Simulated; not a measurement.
**In: what a guessed cell relaxes into**

Aim: relax a trial structure of In and see where it ends.

Computed with an electronic-structure code (DFT PBE, scalar-relativistic, plane waves, PAW, unless a step's input says otherwise).

### Step 1. The structure to begin with

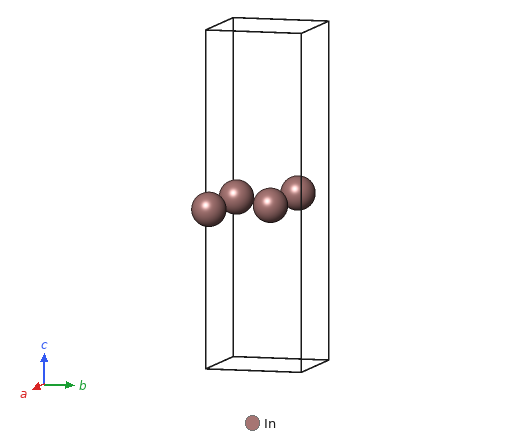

Start, viewed slightly off an axis; indium brown. 2×1×1 cells are drawn.

Coordinates:

```
In
1.0
     4.35996    0.00000    0.00000
    -0.02187    4.35991    0.00000
     0.00000    0.00000   15.00000
In
2
Direct
  0.25000 0.75000 0.49943
  0.75000 0.25000 0.50057
```

Recipe of the guess: species swapped into a sheet modelled on a layer of Bi. Lengths come from tabulated atomic sizes and are only a guess.

It is a sheet, periodic along a and b, with vacuum along c; volumes and pressures of the box carry no meaning, and space groups named for it are those of the box.

### Step 2. Probe: one point on a coarse mesh

The input, input.yaml:

```yaml
crystal:
  lattice:
    - [4.3599632, 0.0, 0.0]
    - [-0.02186704, 4.35990851, 0.0]
    - [0.0, 0.0, 15.0]
  atoms:
    - { symbol: In, position: [0.25, 0.75, 0.49942902] }
    - { symbol: In, position: [0.75, 0.25, 0.50057098] }
  periodic: [true, true, false]
basis:
  ecutwfc: 420
kpoints:
  mp_grid: { grid: [4, 4, 1] }
hamiltonian:
  xc: pbe
scf:
  occupations: { method: gaussian, width: 0.1 }
  lower_state_search: "off"
output:
  forces: true
  stress: true
  eigenvalues: true
```

Run with:

```console
$ dft run input.yaml --threads 1 --pin off --max-ram 2560MiB --backend cpu --events-out ev --progress --plain --runs-dir out
```

What it wrote, shortened:

```text
[...]
SCF converged after 7 iterations
Free energy (F): -11194.558711 eV
[...]
E sigma→0 (E₀):  -11194.539141 eV
Entropy (-TS):   -0.039140 eV (-19.570 meV/atom)
Fermi energy:    -3.901820 eV
[...]
--- Forces (eV/Å), atoms counted from 1 ---
  atom   1  In     0.00000000     0.00000000    -0.00503705
  atom   2  In     0.00000000     0.00000000     0.00503705
[...]
--- 2D stress c σ (N/m, compression-positive) ---
       -0.742318      -0.367431       0.000000
       -0.367431      -0.746004       0.000000
        0.000000       0.000000       0.000000
  P = ½ c Tr σ = -0.7442 N/m
--- Band table (eV; the first three rows and the last of 7) ---
  k-point 0: bands = ["-18.8815", "-18.7069", "-18.6763", "-18.5917", "-18.5754", "-18.3964", "-18.3907", "-18.3818", "-18.2327", "-18.0438", "-11.2764", "-4.8891", "-3.8558", "-3.3286", "-3.2577", "-0.9087", "-0.1665"]
[...]
  ° read free of the cell's end (the report's vacuum.weakly_bound_levels)
```

It took 12 s on 1 thread of Intel Xeon at 2.50GHz (Skylake/Cascade Lake), shared host; peak memory 0.52 GiB.

From the probe: largest force 0.01 eV/Å, gap on this mesh none (metal). A cheap, loose relaxation comes first.

### Step 3. Coarse relaxation

input.yaml, as its differences from that of step 2:

```diff
@@ -22 +22,6 @@
   eigenvalues: true
+relax:
+  adjacent_minimum: "off"
+  f_tol: 0.04
+  max_steps: 70
+  cell: { stress_2d_tol: 0.16 }
```

Run with:

```console
$ dft run input.yaml --threads 1 --pin off --max-ram 2560MiB --backend cpu --events-out ev --progress --plain --runs-dir out
```

What it wrote:

```text
Warning: crystal.periodic: the lattice vector that does not repeat stood 0.000° off the slab's normal, 15.000 Å along it as the deck builds it. The run solves the slab on a vector along the normal, 23.834 Å long, with every atom where it was (on the deck's vector they left 14.98 Å outside them, and the widest stretch free of ions among them is 0.02 Å). A fractional position that the run reports is one of the run's cell, which starts as this one, and not of the deck's: it goes into a deck with that cell's vectors. The slab on that cell runs as it stands in a deck that lists each atom with its symbol and moment, types crystal.periodic and leaves out crystal.checkpoint, crystal.saddle_side, crystal.structure_sha256, crystal.space_group, crystal.setting, crystal.reduce_to_primitive, crystal.supercell, crystal.defects and each atom's wyckoff. Where those keys changed the vectors of the plane, lay the indices of each lattice_plane and lattice_line anew on these rows. Along the normal they count this vector already. An outside_sphere can name other atoms there (type this run's as sites). In the order of the run's atom list the slab is: crystal.lattice: [[4.3599632, 0.0, 0.0], [-0.02186704, 4.35990851, 0.0], [0.0, -0.0, 23.8342588]]; position: [0.24999999999999997, 0.75, 0.31431375159860225]; position: [0.75, 0.25, 0.3150324397753036];
Warning: crystal.lattice misses the space group found at crystal.symmetry.tolerance 1.0e-5 in a digit that the deck types, which is why this is a warning: making the lattice exact moves one of its numbers by a whole unit of that number's last typed decimal, or more. The operation that it misses by the most changes a squared length by the fraction 6.72e-8. The run uses the lattice that is a stretch of the typed one, with no rotation, onto the one that keeps every operation to a double's rounding (on a very oblique basis the stretch itself rounds by more); the deck's lattice vector that moved farthest moved by 7.33e-8 Å. To run the lattice as typed, set crystal.symmetry.tolerance under 6.72e-8, the least fraction by which an operation that the lattice misses changes a squared length (the same key also sets how far an atom may lie from its image, so lowering it can lose operations that the atoms keep only within it), or set crystal.symmetry.detect: false (a key that needs symmetry detection or time reversal refuses this as the deck is read). crystal.lattice made exact, in Å and degrees: [[4.359963273260626, 3.674373094330274e-10, 0.0], [-0.021867039999999997, 4.359908436738454, 0.0], [0.0, 0.0, 23.8342588]]. It is of the cell that the run set for the slab: pasted over the deck's crystal.lattice together with the atoms' positions on it (this notice's atoms.positions_frac where the atoms moved, else slab_cell_height_set's deck.positions_frac) it runs the same cell (given as lengths and angles, that cell in the form's own orientation, a rigid turn of the misfit's size from the one run here, for which a checkpoint.post_process_only pass over this run's state can be refused: where this run relaxes nothing, give such a pass this deck's own crystal.lattice, as typed; behind a relaxation, as crystal.lattice, the state's own cell, identity.cell in its checkpoint.json), and a matrix so pasted ends this notice, except on a very skew basis of the lattice, where the rounding of the pasted numbers themselves can read as a misfit: the cell is then moved again, and that move is told again. The lattice as run is in this notice's lattice.as_run_ang field (Run.prep()["deck_notices"] in Python, the deck_notice line of an events file, deck_notices of dft run --dry-run=json, or deck_notices in record.json in the deck's checkpoint.write directory).
Warning: RAYON_NUM_THREADS=1 ignored (pool sized by the plan → 1); use --threads N
crystal.periodic: the lattice vector that does not repeat stood 0.000° off the slab's normal, 15.000 Å along it as the deck builds it. The run solves the slab on a vector along the normal, 23.834 Å long, with every atom where it was (on the deck's vector they left 14.98 Å outside them, and the widest stretch free of ions among them is 0.02 Å). A fractional position that the run reports is one of the run's cell, which starts as this one, and not of the deck's: it goes into a deck with that cell's vectors. The slab on that cell runs as it stands in a deck that lists each atom with its symbol and moment, types crystal.periodic and leaves out crystal.checkpoint, crystal.saddle_side, crystal.structure_sha256, crystal.space_group, crystal.setting, crystal.reduce_to_primitive, crystal.supercell, crystal.defects and each atom's wyckoff. Where those keys changed the vectors of the plane, lay the indices of each lattice_plane and lattice_line anew on these rows. Along the normal they count this vector already. An outside_sphere can name other atoms there (type this run's as sites). In the order of the run's atom list the slab is: crystal.lattice: [[4.3599632, 0.0, 0.0], [-0.02186704, 4.35990851, 0.0], [0.0, -0.0, 23.8342588]]; position: [0.24999999999999997, 0.75, 0.31431375159860225]; position: [0.75, 0.25, 0.3150324397753036];
Engine: dft, x86_64-unknown-linux-gnu
Pseudopotentials: kind: paw
Pseudopotential: In, paw, valence charge 13, recommended cutoff 420 eV (normal), In.paw
Functional definition: PBE
  parameter kappa = 0.804
  parameter beta = 0.06672455060314922
  exchange = pbe_x(kappa = kappa, mu = beta*pi^2/3)
  correlation = pbe_c(beta = beta)
Crystal: 2 atoms, lattice volume = 453.066 Å³
Basis set: ecut = 420 eV, 8851 PW (Γ), exchange–correlation on 60×60×320 points (8 copies of the dense FFT grid, shifted against one another)
Bands: 17, of which v1, the nominal top of the filled ones, is band 13 counted from 1 (12 counted from 0)
Symmetry: 8 space group operations
Space group: Cmme (ITA 67), of the structure as read, at distance tolerance 7.7e-5 Å
k-points: 7 of 16
Non-local potential: In, projectors of the file, l = 0: 2, l = 1: 2, l = 2: 2, l = 3: 2
PAW form: soft (Blöchl's): semilocal exchange-correlation on the pseudo side does not see the compensation charge
PAW one-centre angular grid: In, 590 points (default); XC on 64 Gauss nodes
Initial density: superposition of atomic densities (neutral atoms: chi_scale 0, normalization atom), corrected by the library's trained network
Initial wavefunctions: pseudopotential atomic-orbital guess
Functional: x = pbe(κ = 0.804, μ = 0.2195149727645171), c = pbe(β = 0.06672455060314922)
SCF iter   1: F=—  HF=-11194.561910 eV  |F-HF|=—  |Δ(HF+E_count)|=         —  Δρ=9.98e-4  dr2=1.77e-2  ethr=1.77e-3  ⟨swp⟩=9.0  Hψ=801  notcnv=0
preconditioner: auto → LDOS  [metal: Δε(μ)=0.057 eV  Ē_g=14.506 eV  σ=0.100 eV  W_gap=0.30  n_scr=40 (ndim 8)  ℏωp=8.9 eV  f_vac=0.776  D(μ)=6.48/eV (n_scr^D=32)  β→1.0]
SCF iter   2: F=—  HF=-11194.557855 eV  |F-HF|=—  |Δ(HF+E_count)|=   4.06e-3  Δρ=5.71e-4  dr2=1.41e-3  ethr=6.82e-5  ⟨swp⟩=2.6  Hψ=283  notcnv=0  defer=1
SCF iter   3: F=—  HF=-11194.559006 eV  |F-HF|=—  |Δ(HF+E_count)|=   1.15e-3  Δρ=4.31e-4  dr2=1.24e-3  ethr=5.44e-6  ⟨swp⟩=2.9  Hψ=281  notcnv=0  defer=1
SCF iter   4: F=—  HF=-11194.558685 eV  |F-HF|=—  |Δ(HF+E_count)|=   3.21e-4  Δρ=6.30e-5  dr2=5.01e-5  ethr=4.79e-6  ⟨swp⟩=2.6  Hψ=240  notcnv=0  defer=1
SCF iter   5: F=—  HF=-11194.558703 eV  |F-HF|=—  |Δ(HF+E_count)|=   1.85e-5  Δρ=1.95e-5  dr2=2.66e-6  ethr=1.93e-7  ⟨swp⟩=3.0  Hψ=238  notcnv=0  defer=1
SCF iter   6: F=—  HF=-11194.558710 eV  |F-HF|=—  |Δ(HF+E_count)|=   6.23e-6  Δρ=7.01e-6  dr2=1.40e-7  ethr=1.02e-8  ⟨swp⟩=3.4  Hψ=286  notcnv=0  defer=1
iter 7 did not close the SCF: its close was put off until two iterations running show no level that it waits for move by more than its bar (scf_convergence_deferred on its scf_iter line)
SCF iter   7: F=-11194.558711 eV  HF=-11194.558711 eV  |F-HF|=8.06e-8  |Δ(HF+E_count)|=   1.16e-6  Δρ=2.86e-6  dr2=2.94e-8  ethr=3.85e-10  ⟨swp⟩=11.1  Hψ=735  notcnv=0
SCF iter   8: F=-11194.558711 eV  HF=-11194.558711 eV  |F-HF|=2.74e-8  |Δ(HF+E_count)|=   6.37e-8  Δρ=6.83e-7  dr2=1.44e-9  ethr=1.13e-10  ⟨swp⟩=2.6  Hψ=446  notcnv=0
SCF 1 converged in 8 iterations: F = -11194.558711 eV  dr2 = 1.44e-9
relax step   1: F+E_penalty+E_count = -11194.55871094 eV  Δ(F+E_penalty+E_count) = +0.000e0 eV  max|allowed force component| = 5.045e-3 eV/Å  Δτ_max = 0.0000 Å  P = -0.744 N/m  Ω = 453.066 Å³  fix = [c, alpha, beta]  reactions: c +0.000 N/m  (8 SCF iters, dr2 threshold 1.00e-7 eV, accepted)
Crystal: 2 atoms, lattice volume = 444.574 Å³
Basis set: ecut = 420 eV, 8675 PW (Γ), exchange–correlation on 60×60×320 points (8 copies of the dense FFT grid, shifted against one another)
Initial density: handed on by an earlier stage of this run
Initial wavefunctions: those handed on with the density
iter 1 solved again at ethr=1.82e-5 eV; its pass at ethr=3.10e-3 eV (dr2=4.72e-3 eV) is discarded
SCF iter   1: F=—  HF=-11194.587581 eV  |F-HF|=—  |Δ(HF+E_count)|=         —  Δρ=6.47e-4  dr2=4.70e-3  ethr=1.82e-5  ⟨swp⟩=2.0  Hψ=857  notcnv=0
preconditioner: auto → LDOS  [metal: Δε(μ)=0.042 eV  Ē_g=14.526 eV  σ=0.100 eV  W_gap=0.23  n_scr=40 (ndim 8)  ℏωp=9.0 eV  f_vac=0.779  D(μ)=6.20/eV (n_scr^D=32)  β→1.0]
SCF iter   2: F=—  HF=-11194.586421 eV  |F-HF|=—  |Δ(HF+E_count)|=   1.16e-3  Δρ=3.82e-4  dr2=6.65e-4  ethr=1.81e-5  ⟨swp⟩=2.3  Hψ=215  notcnv=0
SCF iter   3: F=—  HF=-11194.586338 eV  |F-HF|=—  |Δ(HF+E_count)|=   8.33e-5  Δρ=1.39e-4  dr2=1.56e-4  ethr=2.56e-6  ⟨swp⟩=3.1  Hψ=266  notcnv=0
SCF iter   4: F=—  HF=-11194.586291 eV  |F-HF|=—  |Δ(HF+E_count)|=   4.66e-5  Δρ=3.04e-5  dr2=2.31e-5  ethr=5.98e-7  ⟨swp⟩=2.9  Hψ=249  notcnv=0
SCF iter   5: F=—  HF=-11194.586294 eV  |F-HF|=—  |Δ(HF+E_count)|=   3.48e-6  Δρ=1.43e-5  dr2=1.99e-6  ethr=8.90e-8  ⟨swp⟩=1.9  Hψ=145  notcnv=0
SCF iter   6: F=-11194.586295 eV  HF=-11194.586295 eV  |F-HF|=4.19e-8  |Δ(HF+E_count)|=   1.16e-7  Δρ=3.30e-6  dr2=8.51e-8  ethr=7.69e-10  ⟨swp⟩=8.1  Hψ=805  notcnv=0
SCF 2 converged in 6 iterations: F = -11194.586295 eV  dr2 = 8.51e-8
relax step   2: F+E_penalty+E_count = -11194.58629457 eV  Δ(F+E_penalty+E_count) = -2.758e-2 eV  max|allowed force component| = 9.777e-3 eV/Å  Δτ_max = 0.0040 Å  P = -0.882 N/m  Ω = 444.574 Å³  energy of the carried Pulay correction = +2.487e-4 eV  fix = [c, alpha, beta]  reactions: c +0.000 N/m  (6 SCF iters, dr2 threshold 2.00e-7 eV, accepted)
Crystal: 2 atoms, lattice volume = 423.307 Å³
Basis set: ecut = 420 eV, 8245 PW (Γ), exchange–correlation on 60×60×320 points (8 copies of the dense FFT grid, shifted against one another)
iter 1 solved again at ethr=5.30e-6 eV; its pass at ethr=3.10e-3 eV (dr2=1.38e-3 eV) is discarded
SCF iter   1: F=—  HF=-11194.701078 eV  |F-HF|=—  |Δ(HF+E_count)|=         —  Δρ=6.09e-4  dr2=1.73e-3  ethr=5.30e-6  ⟨swp⟩=3.4  Hψ=1074  notcnv=0
preconditioner: auto → LDOS  [insulator: Δε(μ)=0.175 eV  Ē_g=14.735 eV  σ=0.100 eV  W_gap=0.78  n_scr=40 (ndim 8)  ℏωp=9.2 eV  f_vac=0.777  D(μ)=1.38/eV (n_scr^D=4)  ε∞_Penn≈1.4  β→1.0]
SCF iter   2: F=—  HF=-11194.700886 eV  |F-HF|=—  |Δ(HF+E_count)|=   1.92e-4  Δρ=4.13e-4  dr2=5.05e-4  ethr=5.30e-6  ⟨swp⟩=2.1  Hψ=220  notcnv=0
SCF iter   3: F=—  HF=-11194.700752 eV  |F-HF|=—  |Δ(HF+E_count)|=   1.34e-4  Δρ=1.26e-4  dr2=5.94e-5  ethr=1.94e-6  ⟨swp⟩=2.3  Hψ=228  notcnv=0
SCF iter   4: F=—  HF=-11194.700718 eV  |F-HF|=—  |Δ(HF+E_count)|=   3.35e-5  Δρ=2.80e-5  dr2=3.60e-6  ethr=2.28e-7  ⟨swp⟩=2.7  Hψ=252  notcnv=0
SCF iter   5: F=-11194.700719 eV  HF=-11194.700719 eV  |F-HF|=1.04e-8  |Δ(HF+E_count)|=   4.32e-7  Δρ=6.54e-6  dr2=1.70e-7  ethr=7.69e-10  ⟨swp⟩=9.0  Hψ=920  notcnv=0
SCF 3 converged in 5 iterations: F = -11194.700719 eV  dr2 = 1.70e-7
relax step   3: F+E_penalty+E_count = -11194.70071884 eV  Δ(F+E_penalty+E_count) = -1.144e-1 eV  max|allowed force component| = 9.737e-3 eV/Å  Δτ_max = 0.0111 Å  P = -0.284 N/m  Ω = 423.307 Å³  energy of the carried Pulay correction = +9.080e-4 eV  fix = [c, alpha, beta]  reactions: c +0.000 N/m  (5 SCF iters, dr2 threshold 2.00e-7 eV, accepted)
[... 12 lines left out ...]
relax step   4: F+E_penalty+E_count = -11194.72311102 eV  Δ(F+E_penalty+E_count) = -2.239e-2 eV  max|allowed force component| = 1.287e-2 eV/Å  Δτ_max = 0.0135 Å  P = +0.961 N/m  Ω = 408.638 Å³  energy of the carried Pulay correction = +1.397e-3 eV  fix = [c, alpha, beta]  reactions: c +0.000 N/m  (7 SCF iters, dr2 threshold 2.00e-7 eV, accepted)
[... 11 lines left out ...]
relax step   5: F+E_penalty+E_count = -11194.74377306 eV  Δ(F+E_penalty+E_count) = -2.066e-2 eV  max|allowed force component| = 9.733e-3 eV/Å  Δτ_max = 0.0019 Å  P = -0.082 N/m  Ω = 421.642 Å³  energy of the carried Pulay correction = +9.629e-4 eV  fix = [c, alpha, beta]  reactions: c +0.000 N/m  (6 SCF iters, dr2 threshold 2.00e-7 eV, accepted)
[... 10 lines left out ...]
relax step   6: F+E_penalty+E_count = -11194.74463521 eV  Δ(F+E_penalty+E_count) = -8.622e-4 eV  max|allowed force component| = 1.104e-2 eV/Å  Δτ_max = 0.0072 Å  P = -0.009 N/m  Ω = 420.865 Å³  energy of the carried Pulay correction = +9.882e-4 eV  fix = [c, alpha, beta]  reactions: c +0.000 N/m  (4 SCF iters, dr2 threshold 1.71e-7 eV, accepted)
[... 12 lines left out ...]
relax step   7: F+E_penalty+E_count = -11194.74543732 eV  Δ(F+E_penalty+E_count) = -8.021e-4 eV  max|allowed force component| = 1.528e-2 eV/Å  Δτ_max = 0.0301 Å  P = +0.013 N/m  Ω = 420.627 Å³  energy of the carried Pulay correction = +9.960e-4 eV  fix = [c, alpha, beta]  reactions: c +0.000 N/m  (7 SCF iters, accepted)
[... 12 lines left out ...]
relax step   8: F+E_penalty+E_count = -11194.74650637 eV  Δ(F+E_penalty+E_count) = -1.069e-3 eV  max|allowed force component| = 1.532e-2 eV/Å  Δτ_max = 0.0342 Å  P = +0.009 N/m  Ω = 420.534 Å³  energy of the carried Pulay correction = +9.991e-4 eV  fix = [c, alpha, beta]  reactions: c +0.000 N/m  (7 SCF iters, accepted)
Initial wavefunctions: pseudopotential atomic-orbital guess (no wavefunctions were taken with the density)
iter 1 solved again at ethr=7.45e-8 eV; its pass at ethr=3.10e-3 eV (dr2=1.94e-5 eV) is discarded
SCF iter   1: F=—  HF=-11194.745603 eV  |F-HF|=—  |Δ(HF+E_count)|=         —  Δρ=4.99e-5  dr2=1.78e-6  ethr=7.45e-8  ⟨swp⟩=5.7  Hψ=1382  notcnv=0
preconditioner: auto → LDOS  [insulator: Δε(μ)=0.312 eV  Ē_g=14.806 eV  σ=0.100 eV  W_gap=0.97  n_scr=40 (ndim 8)  ℏωp=9.2 eV  f_vac=0.778  D(μ)=0.26/eV (n_scr^D=2)  ε∞_Penn≈1.4  β→1.0]
SCF iter   2: F=—  HF=-11194.745594 eV  |F-HF|=—  |Δ(HF+E_count)|=   9.51e-6  Δρ=1.48e-5  dr2=5.91e-7  ethr=6.85e-9  ⟨swp⟩=2.7  Hψ=227  notcnv=0
SCF iter   3: F=—  HF=-11194.745593 eV  |F-HF|=—  |Δ(HF+E_count)|=   2.84e-7  Δρ=5.71e-6  dr2=9.95e-8  ethr=2.27e-9  ⟨swp⟩=2.9  Hψ=255  notcnv=0
SCF iter   4: F=—  HF=-11194.745593 eV  |F-HF|=—  |Δ(HF+E_count)|=   2.59e-9  Δρ=1.33e-6  dr2=5.46e-9  ethr=3.83e-10  ⟨swp⟩=2.7  Hψ=244  notcnv=0
SCF iter   5: F=-11194.745593 eV  HF=-11194.745593 eV  |F-HF|=3.67e-10  |Δ(HF+E_count)|=   3.04e-9  Δρ=2.06e-7  dr2=1.26e-10  ethr=1.00e-12  ⟨swp⟩=9.6  Hψ=913  notcnv=0
SCF 9 converged in 5 iterations: F = -11194.745593 eV  dr2 = 1.26e-10
relax step   9: F+E_penalty+E_count = -11194.74559333 eV  Δ(F+E_penalty+E_count) = +9.130e-4 eV  max|allowed force component| = 1.544e-2 eV/Å  Δτ_max = 0.0000 Å  P = +0.007 N/m  Ω = 420.534 Å³  fix = [c, alpha, beta]  reactions: c +0.000 N/m  stress off target by 5.84e-2 N/m on what of the cell is left free  SCF on the basis re-selected at this cell (its energy is not comparable with the rows above)  (5 SCF iters)
basis re-selected at this cell: Δ(F+E_penalty+E_count) = +9.130e-4 eV, ΔP = -0.002 N/m vs the last step (what re-selecting the basis moved, of the pressure what is left beyond the Pulay correction that the steps carried, after the strain that the cell walked since its last selection, with what the two solves' SCF thresholds leave and, on support functions, any second-order correction that the steps lacked; it is no measure of the basis error at this ecutwfc). This SCF's stress stands 5.84e-2 N/m from its target on what of the cell is left free (relax.cell.stress_2d_tol is 1.60e-1 N/m) and its largest allowed force component is 1.54e-2 eV/Å (relax.f_tol is 4.00e-2 eV/Å): within both
SCF converged after 5 iterations
Free energy (F): -11194.745593 eV
Harris-Foulkes:  -11194.745593 eV  (|F-HF|=3.67e-10)
Internal energy: -11194.744287 eV  (E = F + TS)
E sigma→0 (E₀):  -11194.744940 eV
Entropy (-TS):   -0.001307 eV (-0.653 meV/atom)
Fermi energy:    -4.079506 eV
--- Per-component energies (eV) ---
  E_band       = -419.263983
  E_kinetic    = 481.189874
  E_local      = -20759.326866  (includes V_loc(G=0)·N_el)
  E_nonlocal   = 731.631162
  E_hartree    = 9961.278321
  E_xc         = -430.362794
  E_vxc        = -197.664760  (∫ρ·V_xc dr)
  E_paw        = -8304.023072  (= ΣΔE_a)
  E_vpaw       = -597.649313  (= ΣTr[D̂ρ^β])
  E_aug_tail   = 0.000051  (compensation charges beyond the density's cutoff)
  E_ewald      = 7124.869038
  E_smearing   = -0.001307  (= −TS)
  E_closure    = -0.000000  (closes the sum)
  Σ components = -11194.745593   (vs F -11194.745593, Δ=0.00e0)
--- Forces (eV/Å), atoms counted from 1 ---
  atom   1  In    -0.00000000     0.00000000    -0.01543916
  atom   2  In    -0.00000000     0.00000000     0.01543916
  max |Σ_I F_I| component: 6.46e-27 eV/Å
--- 2D stress c σ (N/m, compression-positive) ---
        0.006955       0.051228       0.000000
        0.051228       0.007468       0.000000
        0.000000       0.000000       0.000000
  P = ½ c Tr σ = 0.0072 N/m
--- Band table (eV; the first three rows and the last of 7) ---
  k-point 0: bands = ["-19.3398", "-18.9922", "-18.8994", "-18.8806", "-18.7001", "-18.5855", "-18.5291", "-18.5063", "-18.3559", "-18.1092", "-11.8043", "-5.3062", "-3.8776", "-3.0723", "-2.6787", "-1.0303", "-0.1944"]
  k-point 1: bands = ["-19.1930", "-18.8902", "-18.8499", "-18.8066", "-18.6824", "-18.6294", "-18.6013", "-18.5347", "-18.4351", "-18.2916", "-11.2642", "-6.8469", "-4.6620", "-2.4941", "-0.7115 (-0.7114°)", "-0.6523", "-0.2113"]
  k-point 2: bands = ["-18.8578", "-18.8578", "-18.7136", "-18.7136", "-18.6415", "-18.6415", "-18.6366", "-18.6366", "-18.6155", "-18.6155", "-9.6025", "-9.6025", "-2.9656", "-2.9656", "-0.8636", "-0.8636", "1.0901"]
  k-point 6: bands = ["-19.2615", "-18.9308", "-18.8238", "-18.7693", "-18.7422", "-18.5423", "-18.5133", "-18.4948", "-18.4807", "-18.3320", "-8.5395", "-6.8301", "-6.4360", "-6.2627", "-2.4165", "-1.2036", "0.5878"]
  ° read free of the cell's end (the report's vacuum.weakly_bound_levels)
--- Relaxed structure (8 steps of the walk, 8 accepted, 1 SCFs on fresh bases) ---
  F+E_penalty+E_count = -11194.74559333 eV   max|allowed force component| = 1.544e-2 eV/Å   (the final SCF, on the basis selected at the relaxed cell)
  cell:  # Å, volume = 420.5336 Å³
    - [4.20752160187049, -0.22257389564548055, 0.0]
    - [-0.24367357786077942, 4.206352381420527, 0.0]
    - [0.0, 0.0, 23.8342588]
  atoms:
    - { symbol: In, position: [0.24999999999999992, 0.7500000000000002, 0.3100308520534135] }
    - { symbol: In, position: [0.75, 0.25000000000000006, 0.31931533932049233] }
```

Wall time 1.8 min (1 thread of Intel Xeon at 2.50GHz (Skylake/Cascade Lake), shared host); peak memory 0.54 GiB.

The steps of the relaxation:

```tsv
step	energy from step 1 (eV/cell)	largest force component (eV/Å)	area (Å²)
1	0.0000	0.0050	19.009
2	-0.0276	0.0098	18.653
3	-0.1420	0.0097	17.760
4	-0.1644	0.0129	17.145
5	-0.1851	0.0097	17.691
6	-0.1859	0.0110	17.658
7	-0.1867	0.0153	17.648
8	-0.1878	0.0153	17.644
9	-0.1869	0.0154	17.644
```

Step 1 is the start. The plane-wave basis is chosen anew at step 9, where the geometry repeats and the energy can jump. The program itself set the box along c to 23.8 Å, to cut off the images.

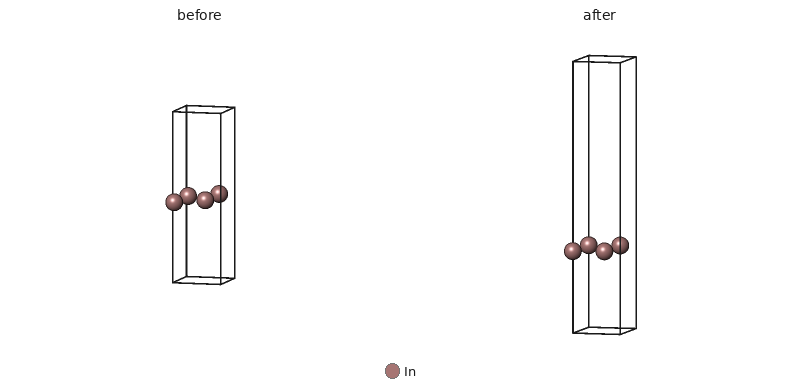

The sheet before (left) and after (right) the relaxation, at one scale.

```tsv
	before	after
a (Å)	4.360	4.213
b (Å)	4.360	4.213
γ (°)	90.3	96.3
area (Å²/atom)	9.50	8.82
thickness between outermost nuclei (Å)	0.02	0.22
shortest distance (Å)	3.075	2.819
layer group	cmme (No. 48)	cmme (No. 48)
```

(Continued in part 2 of 2.)
